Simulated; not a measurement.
# Single-point calculation of CH$_{10}$AlNO$_{5}$S (charge +2)

System: CH$_{10}$AlNO$_{5}$S, charge +2.
Method: RKS wB97X-V/def2-TZVP.

The geometry comes from this level: PBE-D4/def2-SVP.

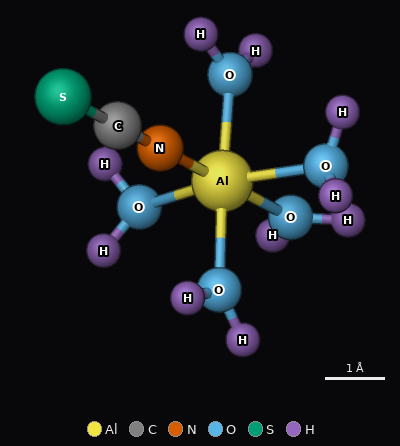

Figure 1. The structure (ball-and-stick view, seen at a tilt). Sticks mark near contacts. Bond lengths as drawn: Al–N 1.79 Å, Al–O 1.97 to 2.00 Å, C–N 1.23 Å, C–S 1.57 Å and H–O 0.98 Å.

## Input file
```yaml
crystal:
  periodic: [false, false, false]
  atoms:
    - {symbol: Al, position_ang: [0.004093, 0.001788, -0.092312]}
    - {symbol: C, position_ang: [-0.131125, -0.040620, 2.920306]}
    - {symbol: N, position_ang: [-0.076252, -0.023232, 1.694546]}
    - {symbol: O, position_ang: [0.093075, 0.027516, -2.061751]}
    - {symbol: O, position_ang: [1.956459, 0.245262, -0.068329]}
    - {symbol: O, position_ang: [-1.942253, -0.240286, -0.250221]}
    - {symbol: O, position_ang: [-0.228494, 1.969077, -0.372843]}
    - {symbol: O, position_ang: [0.263851, -1.957926, -0.404852]}
    - {symbol: S, position_ang: [-0.201372, -0.062683, 4.486710]}
    - {symbol: H, position_ang: [0.207829, -0.761060, -2.633282]}
    - {symbol: H, position_ang: [0.032664, 0.828103, -2.624785]}
    - {symbol: H, position_ang: [2.358783, 0.287032, 0.828174]}
    - {symbol: H, position_ang: [2.660362, 0.358991, -0.741907]}
    - {symbol: H, position_ang: [-2.421752, -0.303758, 0.606184]}
    - {symbol: H, position_ang: [-2.584353, -0.333601, -0.985811]}
    - {symbol: H, position_ang: [0.445573, 2.565073, 0.022114]}
    - {symbol: H, position_ang: [-1.094097, 2.368164, -0.134421]}
    - {symbol: H, position_ang: [-0.445056, -2.563678, -0.095076]}
    - {symbol: H, position_ang: [1.102066, -2.364162, -0.092464]}
basis:
  gaussian: {orbitals: def2-TZVP, initial_orbitals: start.molden}
total_charge: 2
hamiltonian: {xc: {name: wB97X-V}}
scf: {omitted_lower_state_checks: [starts]}
output: {orbitals: {seedname: orbitals}}
```

Run as:
```bash
dft run in.yaml --threads 4 --pin off --events-out ev --progress --plain --max-ram 8704MiB
```

## Log
```
Functional definition: wB97X-V
  name "wB97X-V"
  cite "Mardirossian & Head-Gordon, Phys. Chem. Chem. Phys. 16, 9904 (2014) doi:10.1039/C3CP54374A"
  cite "Becke, J. Chem. Phys. 107, 8554 (1997) doi:10.1063/1.475007"
  cite "Vydrov & Van Voorhis, J. Chem. Phys. 133, 244103 (2010) doi:10.1063/1.3521275"
  parameter omega = 0.3/bohr
  parameter cx = 0.167
  parameter cx1 = 0.603
  parameter cx2 = 1.194
  parameter css0 = 0.556
  parameter css1 = -0.257
  parameter cos0 = 1.219
  parameter cos1 = -1.850
  parameter b = 6.0
  parameter c = 0.01
  exchange = spin_sum(e_x_unif_sr(omega)*poly(b97_u_x, 1 - cx, cx1, cx2)) + cx*exact_x_sr(omega) + exact_x_lr(omega)
  correlation = spin_sum(e_c_pw_same_spin*poly(b97_u_same, css0, css1))
      + integral(e_c_pw_opposite_spin*poly(b97_u_opposite, cos0, cos1)) + vv10(b, c)
these checks for a lower state are left out or cut short: starts
2060 factors; their error is unknown
515 factors; integrals over basis functions are off by at most 1.8e-5 eV
mean field evaluation 1: about -30345.8369 eV, gradient 1.3e1 eV
mean field evaluation 2: about -30345.9135 eV, gradient 1.6e-1 eV
mean field evaluation 4: about -30345.9462 eV, gradient 7.8e-4 eV
mean field -30345.94621395 eV, -1115.1929541414 hartree, gradient 2.4e-5 eV, S^2 0.000000; 0 other end points of the search recorded, 0 dependent functions left out
reference -30345.94621154 eV, -1115.1929540531 hartree; 45, 45 occupied and 306, 306 virtual orbitals, 2060 factors
Total energy: -30345.94621154 eV, -1115.1929540531 hartree
Checks for a lower state left out: starts
```

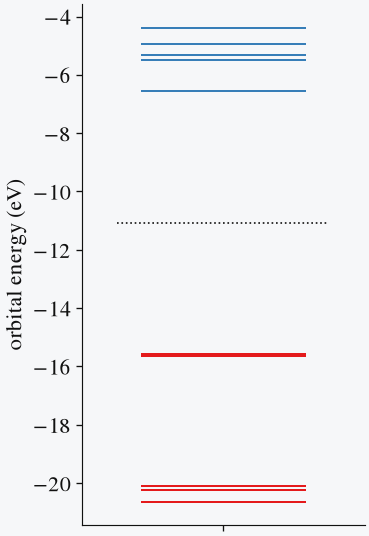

Figure 2. Orbital energies near the frontier; the dotted line parts filled from empty levels, and levels within 0.02 eV of each other stand side by side. Highest filled −15.59 eV, lowest empty −6.56 eV, 9.03 eV apart.

## Summary

- outcome: converged
- total energy: −30345.9462 eV
- SCF solution under orbital rotations: stable
- HOMO: −15.59 eV
- LUMO: −6.56 eV
- hardware: 4 threads of Arm Neoverse V2, 23 GiB of memory available, shared host
- wall time: 19 s (CPU time 71 s)
- peak memory: 1.9 GiB
